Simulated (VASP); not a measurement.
# Which native defect does TiAs form most easily?, part 4 of 8

Wanted: a map of the native defects of TiAs, all in one supercell and at one level. The start is a cell from a database of measured crystal structures.

VASP 6.6.1, plane waves and PAW; the level of theory is named at each step.

Still holding for the runs below: The k-mesh is coarse for a metal.

So far. Step 5 (Reference As): The run ended after 8 ionic steps, 0.023 eV below its first step, once forces and stress met EDIFFG = -0.02. Step 5 (Reference As): Energy at zero smearing: -10.22325 eV.

The database entry behind the starting cell differs from later determinations by our own check (an axis about 2.0 % long against later determinations), so it need not match the best structure at ambient conditions.

### 6. Reference Ti

This step: PBEsol; plane waves and PAW (Ti) (VASP 6.6.1).

System of this step: Ti. Symmetry: P6_3/mmc, No. 194, hexagonal system. The conventional cell has a = 2.950 Å, b = 2.950 Å, c = 4.685 Å, α = 90.00°, β = 90.00°, γ = 120.00°. Nearest to Ti lie 12 Ti at 2.90 to 2.95 Å.

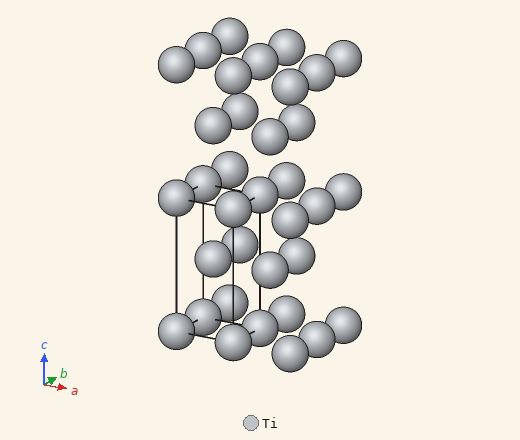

The cell of this step (titanium light grey). 2×2×2 cells are drawn. Some periodic images of atoms are drawn too.

The reference for Ti is its crystal, relaxed at the cutoff of the large cell.

INCAR

```
SYSTEM = Ti
PREC = Normal
ENCUT = 300
EDIFF = 1E-05
NELM = 120
ISMEAR = 1
SIGMA = 0.1
LREAL = Auto
ALGO = Fast
GGA = PS
NBANDS = 10
LASPH = .TRUE.
LORBIT = 11
LWAVE = .FALSE.
LCHARG = .FALSE.
KPAR = 8
IBRION = 2
NSW = 25
ISIF = 3
EDIFFG = -0.02
POTIM = 0.4
```

POSCAR

```
Ti
1.0
    2.9500000000      0.0000000000      0.0000000000
   -1.4750000000      2.5547749412      0.0000000000
    0.0000000000      0.0000000000      4.6846000000
Ti
2
Direct
    0.0000000000      0.0000000000      0.0000000000
    0.3333333333      0.6666666667      0.5000000000
```

KPOINTS

```
Automatic mesh
0
Gamma
10 10 6
0 0 0
```

Potentials, in the order of the species: Ti (PBE family, release 64).

The run is started by

```bash
mpirun -np 8 vasp_std
```

Log:

```text
[banner, memory and clock lines left out]
running    8 mpi-ranks, on    1 nodes
 distrk:  each k-point on    1 cores,    8 groups
 distr:  one band on    1 cores,    1 groups

 POSCAR found type information on POSCAR Ti
 POSCAR found :  1 types and       2 ions
 [... a notice as in an earlier step ...]

 [... a notice as in an earlier step ...]

 [... a notice as in an earlier step ...]

 LDA part: xc-table for (Slater+PW92), standard interpolation
 POSCAR, INCAR and KPOINTS ok, starting setup
 FFT: planning ... GRIDC
 FFT: planning ... GRID_SOFT
 FFT: planning ... GRID
 WAVECAR not read
 entering main loop
       N       E                     dE             d eps       ncg     rms          rms(c)
DAV:   1     0.407828836490E+01    0.40783E+01   -0.23567E+03  1120   0.454E+02
DAV:   2    -0.181471492209E+02   -0.22225E+02   -0.21279E+02  1146   0.923E+01
DAV:   3    -0.189586152832E+02   -0.81147E+00   -0.79476E+00  1586   0.193E+01
DAV:   4    -0.189669954671E+02   -0.83802E-02   -0.83551E-02  1390   0.172E+00
DAV:   5    -0.189670169536E+02   -0.21486E-04   -0.21486E-04  1332   0.724E-02    0.157E+01
RMM:   6    -0.167389783752E+02    0.22280E+01   -0.42106E+00  1120   0.194E+01    0.398E+00
RMM:   7    -0.165018126789E+02    0.23717E+00   -0.20236E+00  1121   0.908E+00    0.120E+00
RMM:   8    -0.165075452341E+02   -0.57326E-02   -0.29146E-01  1120   0.540E+00    0.739E-01
RMM:   9    -0.165127855224E+02   -0.52403E-02   -0.11719E-01  1121   0.215E+00    0.500E-01
RMM:  10    -0.165103718591E+02    0.24137E-02   -0.31951E-02  1120   0.179E+00    0.823E-02
RMM:  11    -0.165107464558E+02   -0.37460E-03   -0.47701E-03  1128   0.294E-01    0.255E-02
RMM:  12    -0.165107541736E+02   -0.77178E-05   -0.27810E-04  1097   0.964E-02    0.382E-02
RMM:  13    -0.165107528484E+02    0.13252E-05   -0.58448E-05  1008   0.521E-02
   1 F= -.16510753E+02 E0= -.16510140E+02  d E =-.165108E+02
 curvature:   0.00 expect dE= 0.000E+00 dE for cont linesearch  0.000E+00
 trial: gam= 0.00000 g(F)=  0.528E-47 g(S)=  0.146E+00 ort = 0.000E+00 (trialstep = 0.100E+01)
 search vector abs. value=  0.146E+00
 bond charge predicted
       N       E                     dE             d eps       ncg     rms          rms(c)
DAV:   1    -0.165966714588E+02   -0.85917E-01   -0.36812E+00  1120   0.194E+01    0.305E+00
RMM:   2    -0.165598803737E+02    0.36791E-01   -0.55071E-02  1120   0.213E+00    0.120E+00
RMM:   3    -0.165540174317E+02    0.58629E-02   -0.26458E-02  1120   0.923E-01    0.186E-01
RMM:   4    -0.165539326713E+02    0.84760E-04   -0.38136E-03  1120   0.615E-01    0.240E-01
RMM:   5    -0.165547834990E+02   -0.85083E-03   -0.37428E-03  1129   0.420E-01    0.365E-01
RMM:   6    -0.165540629900E+02    0.72051E-03   -0.25724E-03  1120   0.545E-01    0.678E-02
RMM:   7    -0.165540561763E+02    0.68137E-05   -0.14618E-04  1111   0.737E-02    0.175E-02
RMM:   8    -0.165540579128E+02   -0.17366E-05   -0.15151E-05   777   0.290E-02
   2 F= -.16554058E+02 E0= -.16553489E+02  d E =-.433051E-01
[...]
3 F= -.16564076E+02 E0= -.16563404E+02  d E =-.533234E-01
[...]
4 F= -.16564059E+02 E0= -.16563385E+02  d E =-.533060E-01
[...]
5 F= -.16564327E+02 E0= -.16563726E+02  d E =-.267974E-03
 ZBRENT: can't locate minimum, use default step
 trial-energy change:   -0.000268  1 .order   -0.000270   -0.000307   -0.000234
 step:   3.7540(harm=  3.9336)  dis= 0.00000  next Energy=   -16.564702 (dE=-0.643E-03)
 bond charge predicted
       N       E                     dE             d eps       ncg     rms          rms(c)
DAV:   1    -0.165648207165E+02   -0.48780E-03   -0.47199E-02  1120   0.132E+00    0.837E-02
RMM:   2    -0.165646695724E+02    0.15114E-03   -0.18028E-04  1110   0.118E-01    0.443E-02
RMM:   3    -0.165646136048E+02    0.55968E-04   -0.64572E-05  1066   0.500E-02    0.339E-03
RMM:   4    -0.165646135925E+02    0.12373E-07   -0.61110E-06   694   0.152E-02
   6 F= -.16564614E+02 E0= -.16564256E+02  d E =-.554702E-03
 curvature:  -1.92 expect dE=-0.703E-04 dE for cont linesearch -0.231E-04
 trial: gam= 0.00000 g(F)=  0.575E-46 g(S)=  0.366E-04 ort =-0.620E-04 (trialstep = 0.150E+01)
 search vector abs. value=  0.366E-04
 reached required accuracy - stopping structural energy minimisation
```

Run time: 9 s. Hardware: 8 MPI ranks of Intel Xeon Platinum 8259CL at 2.50GHz (Skylake/Cascade Lake), shared host; peak memory 0.84 GiB; 55 s of CPU time.

From OUTCAR (step 6):

```text
   k-points           NKPTS =     56   k-points in BZ     NKDIM =     56   number of bands    NBANDS=     10

   ENCUT  =  300.0 eV  22.05 Ry    4.70 a.u.   4.17  4.17  6.62*2*pi/ulx,y,z

   NELECT =       8.0000    total number of electrons

 E-fermi :   3.2240

 k-point     1 :       0.0000    0.0000    0.0000
  band No.  band energies     occupation
      1      -3.0213      2.00000
      2       0.4473      2.00000
      3       4.0093     -0.00000
      4       4.0093     -0.00000
      5       4.2072     -0.00000
      6       4.2116     -0.00000
      7       4.5621     -0.00000
    ...

  Total       -0.0307898     -0.0307898      0.0006806      0.0000000     -0.0000000      0.0000000
  in kB       -1.4907816     -1.4907816      0.0329538      0.0000000     -0.0000000      0.0000000
  external PRESSURE =      -0.9828698 kB  Pullay stress =       0.0000000 kB

 POSITION                                       TOTAL-FORCE (eV/Angst)
 -----------------------------------------------------------------------------------
      0.00000      0.00000      4.54492         0.000000     -0.000000      0.000000
     -0.00000      1.67403      2.27246        -0.000000      0.000000     -0.000000
 -----------------------------------------------------------------------------------
    total drift:                               -0.000000      0.000000     -0.000000

  FREE ENERGIE OF THE ION-ELECTRON SYSTEM (eV)
  ---------------------------------------------------
  free  energy   TOTEN  =       -16.5646135925 eV

  energy  without entropy=      -16.5635414808  energy(sigma->0) =      -16.56425622

[... 2 parts as in an earlier step ...]

[... 14 further parts left out ...]
```

CONTCAR:

```
Ti
   1.00000000000000
     2.8994993412640984    0.0000000000000000    0.0000000000000000
    -1.4497496706320492    2.5110400878250059   -0.0000000000000000
     0.0000000000000000    0.0000000000000000    4.5449188010704713
  Ti
     2
Direct
     0.0000000000000000    0.0000000000000000    1.0000000000000000
     0.3333333332999970    0.6666666667000030    0.5000000000000000
```

The steps of the relaxation:

| step | energy less that of the first step (eV) | largest force (eV/Å) | pressure (GPa) | volume (Å³) |
| --- | --- | --- | --- | --- |
| 1 | 0.0000 | 0.0000 | -7.21 | 35.31 |
| 2 | -0.0433 | 0.0000 | 3.69 | 32.16 |
| 3 | -0.0533 | 0.0000 | 0.02 | 33.06 |
| 4 | -0.0533 | 0.0000 | -0.14 | 33.10 |
| 5 | -0.0536 | 0.0000 | -0.13 | 33.10 |
| 6 | -0.0539 | 0.0000 | -0.10 | 33.09 |

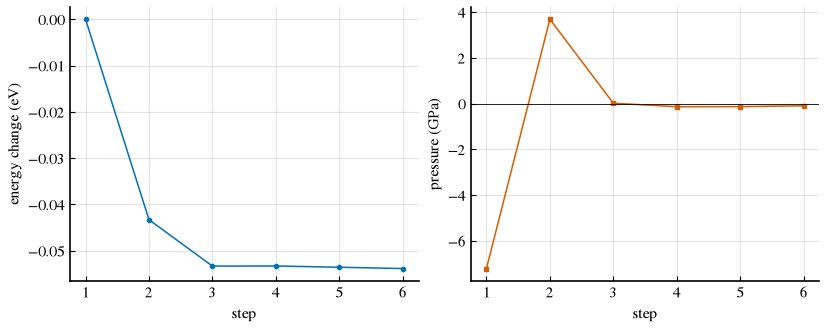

Energy and pressure along the relaxation.

| conventional cell, symmetrised | before | after | change |
| --- | --- | --- | --- |
| a (Å) | 2.950 | 2.899 | -1.7 % |
| b (Å) | 2.950 | 2.899 | -1.7 % |
| c (Å) | 4.685 | 4.545 | -3.0 % |
| volume (Å³/atom) | 17.65 | 16.55 | -6.3 % |

Final coordinates:

```cif
data_structure
_symmetry_space_group_name_H-M 'P 1'
_symmetry_Int_Tables_number 1
_cell_length_a 2.8995
_cell_length_b 2.8995
_cell_length_c 4.5449
_cell_angle_alpha 90.000
_cell_angle_beta 90.000
_cell_angle_gamma 120.000
_cell_volume 33.09
loop_
_atom_site_label
_atom_site_type_symbol
_atom_site_fract_x
_atom_site_fract_y
_atom_site_fract_z
_atom_site_occupancy
Ti1 Ti 0.00000 0.00000 0.00000 1
Ti2 Ti 0.33333 0.66667 0.50000 1
```

Numbers from this step:

```
electronic steps        : 36
electrons               : 8
free energy (TOTEN)     : -16.56 eV
energy at zero smearing : -16.56 eV
Fermi energy            : 3.224 eV
metallic                : yes
```

The run ended after 6 ionic steps, 0.054 eV below its first step, once forces and stress met EDIFFG = -0.02.

Energy at zero smearing: -16.56426 eV.

[end of part 4 of 8]

[Lines on the potential files, build, host, timing and source positions are cut from VASP's logs without a mark.]

[Logs are printed without paths, hosts, clocks, repeated set-up lines and the standing remarks that a program may print on its own settings, such as how far it seeks lower states.]

[Hosts, paths, dates, database ids (printed as entryN), source tags and the programs' standing remarks are cut or masked in the printed files.]

[Runs that stopped without an error message from VASP are left out.]

[In band tables of VASP the shares of atoms and orbitals are scaled to a sum of 1 inside the atoms' spheres.]
